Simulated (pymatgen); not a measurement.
# K₂MgF₄: X-ray and neutron lines compared

K₂MgF₄, tetragonal, space group I4/mmm (No. 139); a = 3.954 Å and c = 13.120 Å (computed by DFT). Both patterns were computed from this one structure by kinematic theory, for Cu Kα radiation (1.5418 Å) and neutrons of 1.5402 Å (nuclear scattering alone). The axis Q = 4π sin θ/λ doesn’t depend on the wavelength, so lines of the same planes stand at the same place.

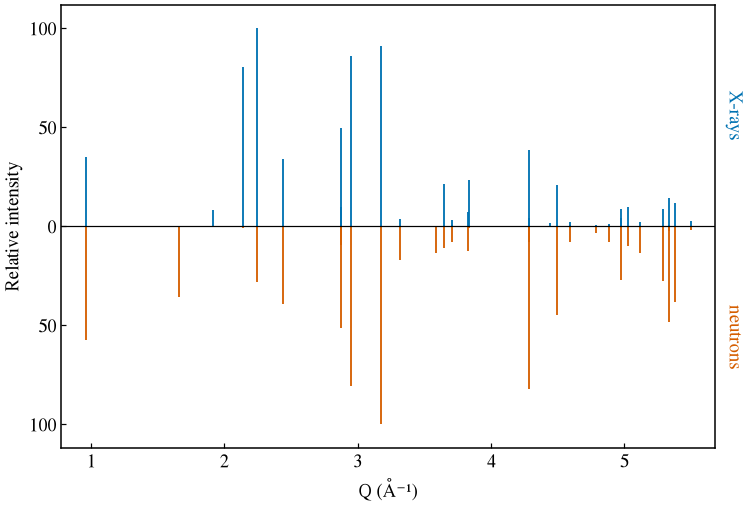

In the range that both cover, (110) (d = 2.796 Å) is the strongest line with X-rays and (200) (d = 1.977 Å) with neutrons. (206) goes from 39 % with X-rays to 82 % with neutrons. (103) goes from 81 % with X-rays to 1 % with neutrons. X-rays scatter from electrons, so K with 19 of them outweighs F with 9, and the atoms' scattering falls off towards high Q. Neutrons scatter from nuclei, without such a fall-off, and with scattering lengths that have nothing to do with the number of electrons: 3.7 fm for K, 5.4 fm for Mg and 5.7 fm for F. The X-ray pattern was computed with B factors of 1.0 to 1.1 Å², the neutron pattern with B factors of 1.3 to 1.8 Å². Both patterns are scaled to their strongest line in the range shown; lines under about 0.5 % are missing. Whether K₂MgF₄ takes this structure at room conditions isn't tested here.

Measured cost of the runs behind these results (pymatgen, K2MgF4), all on 1 thread of Intel Xeon 6975P-C (Granite Rapids), shared host:

| run | wall time |
| --- | --- |
| X-ray powder pattern | 2.3 s |
| neutron powder pattern | 1.7 s |
